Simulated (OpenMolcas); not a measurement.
# Pt³⁺ among point charges: CASSCF and CASPT2 levels and susceptibility

How does a field of 5 point charges split the states of Pt³⁺, and what χT follows?

The numbers are computed with OpenMolcas 26.06 (state-averaged CASSCF and CASPT2, spin-orbit coupling by RASSI with atomic mean-field integrals), except any that are marked as measured or tabulated.

### Step 1. Starting point

| Item | Value |
| --- | --- |
| Species | Pt³⁺ (platinum, Z = 78, 75 electrons) |
| Basis | ANO-RCC-VDZP [7s6p4d2f], 59 functions |
| Scalar Hamiltonian | DKH2, point nucleus |
| Inactive shells | 1s 2s 2p 3s 3p 3d 4s 4p 4d 4f 5s 5p |
| Active space | 7 electrons in 5 orbitals (5d) |
| Some configurations of this space | 5d⁷ |
| Orbitals | optimised for each spin and parity, averaged over all roots |

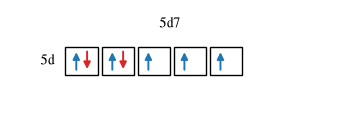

The shells outside the core, filled by Hund's rule for the drawing.

The ion sits among 5 point charges of -2 e arranged as a square pyramid (C4v), 1.92 Å from the ion, with the axial distance 1.997 Å.

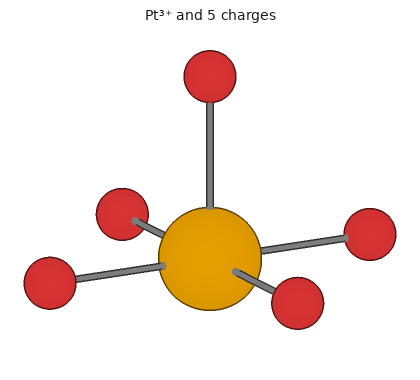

The ion and the point charges (red).

Each step is its own input file, run in one work folder so that later steps find the files of earlier ones. Labels, J, g values, rates, χT and fits are worked out afterwards by a script from the matrices that RASSI stores.

### Step 2. One- and two-electron integrals

Contents of a.inp:

```
&GATEWAY
Coord
1

Pt 0.0 0.0 0.0
Basis=ANO-RCC-VDZP
Group=NoSym
NoMove
AngMom=0.0 0.0 0.0
AMFI
XField
5 Angstrom 0
1.920000 0.000000 0.000000 -2.000000
0.000000 1.920000 0.000000 -2.000000
-1.920000 0.000000 0.000000 -2.000000
0.000000 -1.920000 0.000000 -2.000000
0.000000 0.000000 1.996800 -2.000000
&SEWARD
```

The run is started by

```console
$ OMP_NUM_THREADS=1 MOLCAS_MEM=1689 MOLCAS_PROJECT=a pymolcas a.inp > a.log
```

Log:

```text
Basis set label: PT.ANO-RCC...7S6P4D2F.

      Electronic valence basis set:
      ------------------
      Associated Effective Charge  78.000000 au
      Associated Actual Charge     78.000000 au
      Nuclear Model: Point charge

      Shell  nPrim  nBasis  Cartesian Spherical Contaminant
         s      24       7        X
         p      21       6        X
         d      15       4                 X
         f      11       2                 X
                  Relativistic Douglas-Kroll-Hess integrals:
                    - DKH order of Hamiltonian: 2
                    - DKH order of Properties : 0
                  Atomic mean-field integrals
```

### Step 3. CASSCF: quartets, 10 roots

Contents of a.inp:

```
&RASSCF
FileOrb=start.orb
Symmetry=1
Spin=4
nActEl=7 0 0
Inactive=34
Ras2=5
CIRoot=10 10 1
SDav=10
CIMx=300
Iter=120 100
PrWF=0.3
OrbListing=Nothing
MaxOrb=0
>>> COPY $Project.JobIph JOB001
```

start.orb holds the contracted functions of the basis, ordered by shell, or the orbitals of the step before.

Log (excerpt; [...] marks lines left out):

```text
[...]
      Number of active orbitals                  5
[...]
      Spin quantum number                      1.5
[...]
      Active orbitals                            5
[...]
      Number of CSFs                            10
      Number of root(s) required                10
[...]
      Convergence after 11 iterations
[...]
      Natural orbitals and occupation numbers for root  1
      sym 1:   1.115394   1.115394   1.884606   1.884606   1.000000
      Natural orbitals and occupation numbers for root  2
      sym 1:   1.115394   1.884606   1.884606   1.115394   1.000000
      Natural orbitals and occupation numbers for root  3
      sym 1:   1.018288   1.981712   1.000000   1.981712   1.018288
::    RASSCF root number  1 Total energy: -18402.31731094
::    RASSCF root number  2 Total energy: -18402.31731094
::    RASSCF root number  3 Total energy: -18402.31346501
[...]
::    RASSCF root number  7 Total energy: -18402.24527999
::    RASSCF root number  8 Total energy: -18402.20535056
::    RASSCF root number  9 Total energy: -18402.20535056
::    RASSCF root number 10 Total energy: -18402.13244634
```

### Step 4. Reference wave functions, doublets, 40 roots

Contents of a.inp:

```
&RASSCF
FileOrb=start.orb
Symmetry=1
Spin=2
nActEl=7 0 0
Inactive=34
Ras2=5
CIRoot=40 40 1
SDav=40
CIMx=300
Iter=120 100
PrWF=0.3
OrbListing=Nothing
MaxOrb=0
>>> COPY $Project.JobIph JOB002
```

Log (excerpt; [...] marks lines left out):

```text
[...]
      Number of active orbitals                  5
[...]
      Spin quantum number                      0.5
[...]
      Active orbitals                            5
[...]
      Number of CSFs                            40
      Number of root(s) required                40
[...]
      Convergence after  9 iterations
[...]
      Natural orbitals and occupation numbers for root  1
      sym 1:   1.973796   1.969882   1.017429   1.969882   0.069012
      Natural orbitals and occupation numbers for root  2
      sym 1:   1.990405   1.062796   1.917051   1.920981   0.108767
      Natural orbitals and occupation numbers for root  3
      sym 1:   1.920981   1.917051   1.990405   1.062796   0.108767
::    RASSCF root number  1 Total energy: -18402.29877352
::    RASSCF root number  2 Total energy: -18402.29115865
::    RASSCF root number  3 Total energy: -18402.29115865
[...]
::    RASSCF root number 27 Total energy: -18402.15029184
::    RASSCF root number 28 Total energy: -18402.13149350
::    RASSCF root number 29 Total energy: -18402.12590069
::    RASSCF root number 30 Total energy: -18402.12590068
```

### Step 5. RASSI: spin-orbit coupling between the states

Contents of a.inp:

```
&RASSI
NrOfJobIphs=2 10 40
1 2 3 4 5 6 7 8 9 10
1 2 3 4 5 6 7 8 9 10 11 12 13 14 15 16 17 18 19 20 21 22 23 24 25 26 27
28 29 30 31 32 33 34 35 36 37 38 39 40
IphNames
JOB001
JOB002
EJob
SpinOrbit
DIPRint=1.0
SOCoupling=1000.0
Subsets=2
Property=9
'ANGMOM' 1 'ANGMOM' 2 'ANGMOM' 3 'MLTPL  1' 1 'MLTPL  1' 2 'MLTPL  1' 3
'AMFI' 1 'AMFI' 2 'AMFI' 3
SOProperty=3
'ANGMOM' 1 'ANGMOM' 2 'ANGMOM' 3
```

Log:

```text
SPIN-FREE ENERGIES:
  (Shifted by EMIN (a.u.) =     -18402.3173109384)

 SF State       Relative EMIN(au)   Rel lowest level(eV)    D:o, cm**(-1)      L_eff

     1             0.0000000000        0.0000000000              0.0000         2.5
     2             0.0000000000        0.0000000000              0.0000         2.5
     3             0.0038459272        0.1046530110            844.0835         2.7
     4             0.0166351678        0.4526659769           3650.9973         2.8
    11             0.0185374136        0.5044287223           4068.4920         3.8
    12             0.0261522894        0.7116400484           5739.7641         3.9
    13             0.0261522910        0.7116400907           5739.7644         3.9
    14             0.0368679409        1.0032277788           8091.5777         3.5
     5             0.0481699430        1.3107709252          10572.0805         2.5
     6             0.0481699430        1.3107709252          10572.0805         2.5
    15             0.0575651354        1.5664271330          12634.0869         3.7
    16             0.0639336223        1.7397224898          14031.8082         2.8
    17             0.0654155293        1.7800472344          14357.0492         4.4
    18             0.0654155302        1.7800472584          14357.0494         4.4
     7             0.0720309514        1.9600620413          15808.9665         2.8
    19             0.0779452317        2.1209978055          17107.0010         3.5
    20             0.0855980274        2.3292409844          18786.5955         3.2
    21             0.0855980281        2.3292410048          18786.5957         3.2
    22             0.0967212628        2.6319196416          21227.8635         4.0
    23             0.1040011107        2.8300143930          22825.6054         4.4
    24             0.1065717495        2.8999650395          23389.7954         3.0
    25             0.1092166488        2.9719364143          23970.2837         3.9
    26             0.1092166499        2.9719364452          23970.2840         3.9
     8             0.1119603800        3.0465971433          24572.4631         2.1
     9             0.1119603800        3.0465971433          24572.4631         2.1
    27             0.1194516650        3.2504453929          26216.6101         3.8
    28             0.1257608923        3.4221282141          27601.3255         3.3
    29             0.1257608933        3.4221282433          27601.3257         3.3
    30             0.1263331895        3.4377012143          27726.9302         3.3
    31             0.1327698416        3.6128514415          29139.6120         3.2
    32             0.1327698433        3.6128514866          29139.6124         3.2
    33             0.1534522311        4.1756479321          33678.8719         3.9
    34             0.1572723825        4.2795995473          34517.2982         4.0
    35             0.1580012899        4.2994341255          34677.2748         3.3
    36             0.1670190982        4.5448211913          36656.4550         3.7
    37             0.1670190989        4.5448212093          36656.4552         3.7
    10             0.1848646024        5.0304220991          40573.0905         1.3
    38             0.1858174363        5.0563500315          40782.2133         4.3
    39             0.1914102533        5.2085383336          42009.6948         3.4
    40             0.1914102541        5.2085383569          42009.6950         3.4
Eigenvalues of complex Hamiltonian:
   -----------------------------------
  (Shifted by EMIN (a.u.) =     -18402.3173109384)

 SO State       Relative EMIN(au)   Rel lowest level(eV)    D:o, cm**(-1)     J-value

     1            -0.0435260247        0.0000000000              0.0000         3.3
     2            -0.0435260247        0.0000000000              0.0000         3.3
     3            -0.0430706253        0.0123920485             99.9486         3.8
     4            -0.0430706253        0.0123920485             99.9486         3.8
     5            -0.0325663749        0.2982272626           2405.3651         3.4
     6            -0.0325663749        0.2982272626           2405.3651         3.4
     7            -0.0226691417        0.5675446997           4577.5567         2.9
     8            -0.0226691417        0.5675446997           4577.5567         2.9
     9            -0.0126527441        0.8401047619           6775.9019         2.6
    10            -0.0126527441        0.8401047619           6775.9019         2.6
    11            -0.0107027982        0.8931654953           7203.8655         2.5
    12            -0.0107027982        0.8931654953           7203.8655         2.5
    13            -0.0027297083        1.1101243234           8953.7565         2.2
    14            -0.0027297083        1.1101243234           8953.7565         2.2
    15             0.0047619811        1.3139835759          10597.9923         1.5
    16             0.0047619811        1.3139835759          10597.9923         1.5
    17             0.0065933279        1.3638170615          10999.9264         2.5
    18             0.0065933279        1.3638170615          10999.9264         2.5
    19             0.0267398973        1.9120331436          15421.5873         2.2
    20             0.0267398973        1.9120331436          15421.5873         2.2
    21             0.0307181334        2.0202864617          16294.7092         3.0
    22             0.0307181334        2.0202864617          16294.7092         3.0
    23             0.0344569561        2.1220250115          17115.2860         2.2
    24             0.0344569561        2.1220250115          17115.2860         2.2
    25             0.0364553881        2.1764051174          17553.8911         2.2
    26             0.0364553881        2.1764051174          17553.8911         2.2
    27             0.0434239308        2.3660288224          19083.3094         2.7
    28             0.0434239308        2.3660288224          19083.3094         2.7
    29             0.0452851110        2.4166741176          19491.7913         2.7
    30             0.0452851110        2.4166741176          19491.7913         2.7
    31             0.0476129642        2.4800182299          20002.6960         1.4
    32             0.0476129642        2.4800182299          20002.6960         1.4
    33             0.0532115050        2.6323622855          21231.4337         1.9
    34             0.0532115050        2.6323622855          21231.4337         1.9
    35             0.0540190605        2.6543369909          21408.6716         2.0
    36             0.0540190605        2.6543369909          21408.6716         2.0
    37             0.0580589138        2.7642669982          22295.3169         2.8
    38             0.0580589138        2.7642669982          22295.3169         2.8
    39             0.0602037185        2.8226301080          22766.0472         2.6
    40             0.0602037185        2.8226301080          22766.0472         2.6
    41             0.0707030346        3.1083310542          25070.3807         2.8
Weights of the five most important spin-orbit-free states for each spin-orbit state.

 SO State  Total energy (au)           Spin-free states, spin, and weights
 -------------------------------------------------------------------------------------------------------
    1        -0.043526       1 1.5  0.2819    2 1.5  0.2819   12 0.5  0.0981   13 0.5  0.0981    3 1.5  0.0783
    2        -0.043526       1 1.5  0.2819    2 1.5  0.2819   12 0.5  0.0981   13 0.5  0.0981    3 1.5  0.0783
    3        -0.043071       3 1.5  0.4069   11 0.5  0.1533    2 1.5  0.1439    1 1.5  0.1439   13 0.5  0.0412
    4        -0.043071       3 1.5  0.4069   11 0.5  0.1533    2 1.5  0.1439    1 1.5  0.1439   13 0.5  0.0412
    5        -0.032566       2 1.5  0.2930    1 1.5  0.2930    4 1.5  0.2247   14 0.5  0.0385   27 0.5  0.0304
    6        -0.032566       2 1.5  0.2930    1 1.5  0.2930    4 1.5  0.2247   14 0.5  0.0385   27 0.5  0.0304
    7        -0.022669       4 1.5  0.2482   11 0.5  0.1959    1 1.5  0.0937    2 1.5  0.0937    5 1.5  0.0756
    8        -0.022669       4 1.5  0.2482   11 0.5  0.1959    1 1.5  0.0937    2 1.5  0.0937    5 1.5  0.0756
    9        -0.012653       4 1.5  0.2506    2 1.5  0.1572    1 1.5  0.1572    6 1.5  0.0723    5 1.5  0.0723
   10        -0.012653       4 1.5  0.2506    2 1.5  0.1572    1 1.5  0.1572    6 1.5  0.0723    5 1.5  0.0723
   11        -0.010703       3 1.5  0.4871   12 0.5  0.0922   13 0.5  0.0922    1 1.5  0.0580    2 1.5  0.0580
   12        -0.010703       3 1.5  0.4871   12 0.5  0.0922   13 0.5  0.0922    1 1.5  0.0580    2 1.5  0.0580
```

Time for these steps: 9.4 s (1 thread, shared host).

Spin-free states:

| state | degeneracy | E (cm-1) | free-ion L (%) |
| --- | --- | --- | --- |
| quartet | 2 | 0 | F (73) |
| quartet | 1 | 844 | F (87) |
| quartet | 1 | 3651 | F (100) |
| doublet | 1 | 4068 | G (46) |
| doublet | 2 | 5740 | H (46) |
| doublet | 1 | 8092 | G (31) |
| quartet | 2 | 10572 | F (75) |
| doublet | 1 | 12634 | G (53) |
| doublet | 1 | 14032 | P (53) |
| doublet | 2 | 14357 | H (61) |
| quartet | 1 | 15809 | F (100) |
| doublet | 1 | 17107 | F (33) |
| doublet | 2 | 18787 | F (29) |
| doublet | 1 | 21228 | G (71) |
| doublet | 1 | 22826 | H (68) |
| doublet | 1 | 23390 | D (43) |
| doublet | 2 | 23970 | G (64) |
| quartet | 2 | 24572 | F (52) |
| doublet | 1 | 26217 | G (72) |
| doublet | 2 | 27601 | D (35) |
| doublet | 1 | 27727 | D (54) |
| doublet | 2 | 29140 | P (40) |
| doublet | 1 | 33679 | G (57) |
| doublet | 1 | 34517 | H (61) |

With spin-orbit coupling:

| E (cm-1) | Degeneracy | 2S+1 | g |
| --- | --- | --- | --- |
| 0.0 | 2 | 4 | 1.35 1.35 3.64 |
| 99.9 | 2 | 4 | 1.38 5.31 5.31 |
| 2405 | 2 | 4 | 2.79 2.79 5.90 |
| 4578 | 2 | 4 | 1.20 3.68 3.68 |
| 6776 | 2 | 4 | 0.98 3.30 3.30 |
| 7204 | 2 | 4 | 1.20 1.20 3.49 |
| 8954 | 2 | 4 | 2.92 3.15 3.15 |
| 10598 | 2 | 4 | 0.32 0.32 2.21 |
| 11000 | 2 | 4 | 1.21 3.32 3.32 |
| 15422 | 2 | 4 | 1.43 1.99 1.99 |
| 16295 | 2 | 2 | 0.75 2.77 2.77 |
| 17115 | 2 | 2 | 0.59 0.59 5.28 |
| 17554 | 2 | 4 | 1.98 1.98 2.63 |
| 19083 | 2 | 2 | 1.18 2.40 2.40 |
| 19492 | 2 | 2 | 0.24 0.72 0.72 |
| 20003 | 2 | 4 | 1.79 1.79 2.83 |
| 21231 | 2 | 4 | 2.69 2.69 2.81 |
| 21409 | 2 | 4 | 0.55 1.06 1.06 |
| 22295 | 2 | 2 | 0.49 0.49 1.32 |
| 22766 | 2 | 2 | 1.12 1.22 1.22 |
| 25070 | 2 | 2 | 1.75 1.75 2.48 |
| 26744 | 2 | 2 | 1.65 1.65 1.95 |
| 28323 | 2 | 2 | 0.65 1.28 1.28 |
| 29041 | 2 | 2 | 0.62 0.90 0.90 |

The table of states holds 24 of 37 computed; the rest, higher up, is left out. Principal g values are given for doublets only; a zero marks a field direction without first-order Zeeman splitting.

Powder χT (cm³ K/mol): 0.57 at 2 K, 0.64 at 5 K, 0.75 at 10 K, 0.98 at 20 K, 1.60 at 50 K, 2.17 at 100 K, 2.42 at 150 K, 2.56 at 200 K, 2.64 at 250 K, 2.71 at 300 K.

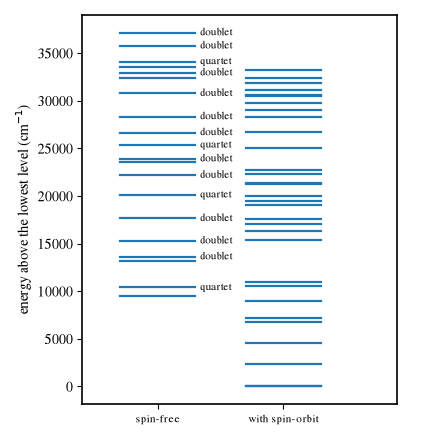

The states in the field without (left) and with (right) spin-orbit coupling.

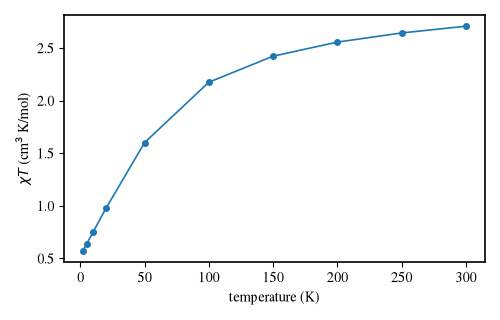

χT against temperature.

### Step 6. CASPT2: IPEA 0.25, imaginary shift 0.1 (closed shells correlated: 4f 5s 5p)

Contents of a.inp:

```
>>> COPY JOB001 $Project.JobIph
&CASPT2
Multistate=10 1 2 3 4 5 6 7 8 9 10
NoMult
Frozen=23
IPEA=0.25
Imaginary=0.1
MaxIter=60
WThr=0.0 0.3 0.05
PrWF=0.5
NoMix
>>> COPY JOB002 $Project.JobIph
&CASPT2
Multistate=40 1 2 3 4 5 6 7 8 9 10 11 12 13 14 15 16 17 18 19 20 21 22
23 24 25 26 27 28 29 30 31 32 33 34 35 36 37 38 39 40
NoMult
Frozen=23
IPEA=0.25
Imaginary=0.1
MaxIter=60
WThr=0.0 0.3 0.05
PrWF=0.5
NoMix
```

Log (excerpt; [...] marks lines left out):

```text
[...]
      Active orbitals                            5
[...]
      E2 (Variational):          -0.3291844652
      Total energy:          -18402.6464954036
[...]
::    CASPT2 Root  1     Total energy: -18402.64649540
::    CASPT2 Root  2     Total energy: -18402.64649539
[...]
::    CASPT2 Root 27     Total energy: -18402.47211888
::    CASPT2 Root 28     Total energy: -18402.45669078
::    CASPT2 Root 29     Total energy: -18402.45102468
::    CASPT2 Root 30     Total energy: -18402.45102469
```

This run: 8.8 s of run time, 1 thread, shared host.

SS-CASPT2: lowest energy less the reference's lowest, -0.3292 hartree; reference weights 0.926 to 0.940.

Spin-free states:

| state | degeneracy | E (cm-1) | free-ion L (%) |
| --- | --- | --- | --- |
| quartet | 2 | 0 | F (73) |
| quartet | 1 | 3854 | F (87) |
| quartet | 1 | 4371 | F (100) |
| doublet | 2 | 4632 | H (46) |
| doublet | 1 | 5686 | G (31) |
| doublet | 1 | 6000 | G (46) |
| quartet | 2 | 12805 | F (75) |
| doublet | 1 | 13932 | G (53) |
| doublet | 2 | 13992 | H (61) |
| doublet | 1 | 14519 | P (53) |
| doublet | 1 | 15521 | F (33) |
| doublet | 2 | 17292 | F (29) |
| quartet | 1 | 17569 | F (100) |
| doublet | 1 | 20643 | G (71) |
| doublet | 1 | 21996 | D (43) |
| doublet | 1 | 22162 | H (68) |
| doublet | 2 | 25074 | G (64) |
| doublet | 1 | 25988 | G (72) |
| quartet | 2 | 27179 | F (52) |
| doublet | 2 | 27490 | D (35) |
| doublet | 2 | 28808 | P (40) |
| doublet | 1 | 30164 | D (54) |
| doublet | 1 | 33953 | G (57) |
| doublet | 1 | 34500 | D (57) |

With spin-orbit coupling:

| E (cm-1) | Degeneracy | 2S+1 | g |
| --- | --- | --- | --- |
| 0 | 2 | 4 | 1.93 1.93 3.22 |
| 1680 | 2 | 4 | 1.11 4.96 4.96 |
| 2850 | 2 | 4 | 3.36 3.36 5.73 |
| 5760 | 2 | 4 | 1.52 3.54 3.54 |
| 7740 | 2 | 4 | 0.65 3.25 3.25 |
| 8480 | 2 | 4 | 0.96 0.96 2.26 |
| 10320 | 2 | 4 | 2.55 2.55 2.99 |
| 12090 | 2 | 2 | 0.64 0.64 3.11 |
| 12470 | 2 | 4 | 0.15 2.82 2.82 |
| 15060 | 2 | 2 | 0.88 2.53 2.53 |
| 16940 | 2 | 4 | 0.19 2.01 2.01 |
| 17260 | 2 | 2 | 0.08 0.08 6.15 |
| 18890 | 2 | 4 | 0.95 0.95 1.98 |
| 19650 | 2 | 2 | 0.56 0.58 0.58 |
| 19980 | 2 | 2 | 0.93 1.92 1.92 |
| 21730 | 2 | 4 | 1.90 1.90 2.92 |
| 22490 | 2 | 2 | 0.70 0.70 1.00 |
| 22990 | 2 | 2 | 0.69 0.69 1.49 |
| 23350 | 2 | 2 | 0.32 1.55 1.55 |
| 23650 | 2 | 4 | 2.28 3.36 3.36 |
| 26640 | 2 | 2 | 1.89 1.89 2.66 |
| 27170 | 2 | 2 | 1.19 1.38 1.38 |
| 28070 | 2 | 2 | 0.61 0.99 0.99 |
| 29900 | 2 | 2 | 0.12 0.12 1.28 |

Powder χT (cm³ K/mol): 0.56 at 2 K, 0.56 at 5 K, 0.57 at 10 K, 0.59 at 20 K, 0.64 at 50 K, 0.72 at 100 K, 0.81 at 150 K, 0.89 at 200 K, 0.97 at 250 K, 1.06 at 300 K.

### Step 7. The methods side by side

A. CASSCF
B. SS-CASPT2, IPEA 0.25, imaginary shift 0.1 (closed shells correlated: 4f 5s 5p)

| method | ground state | first state of that spin (cm-1) | first gap with spin-orbit (cm-1) | χT at 300 K |
| --- | --- | --- | --- | --- |
| A | quartet | quartet 844.1 | 99.9 | 2.71 |
| B | quartet | quartet 3854 | 1676.6 | 1.06 |

### Step 8. What came out

```
                                            quantity                                                                           value
                                              method  SS-CASPT2, IPEA 0.25, imaginary shift 0.1 (closed shells correlated: 4f 5s 5p)
                              spin-free ground state                                             quartet, 2-fold in its orbital part
first state of the same spin within the active space                                                            quartet at 3850 cm⁻¹
                                        lowest level                                                    2-fold, g = 1.93, 1.93, 3.22
                                          next level                                                                     1676.6 cm⁻¹
                                         χT at 300 K                                                                  1.06 cm³ K/mol
                           effective moment at 300 K                                                                         2.91 μB
```

Cost by method:

| method | time of its own steps | time with the reference |
| --- | --- | --- |
| A. CASSCF | 9.4 s | 9.4 s |
| B. SS-CASPT2, IPEA 0.25, imaginary shift 0.1, +4f 5s 5p | 8.8 s | 18 s |

Times are of one thread on a shared host.

The spin-free ground state (quartet) comes to 73 % from free-ion F terms and keeps the highest spin of the shell. χT at 300 K is 1.06, against 1.88 cm³ K/mol for the spin alone, so spin-orbit coupling lowers it. An active space of the d shell alone favours high spin; real ions in strong fields can be low spin. The field of point charges can differ much from that of real complexes. With metal d orbitals alone active, the gaps between spin states are rough; where two lie within a few thousand cm-1, their order is open. This is an electrostatic model: the charges have no orbitals.

Timing: of two timed runs behind this, the shorter needed 8.8 s of wall time and the longer 9.4 s, on one thread (processor not recorded).
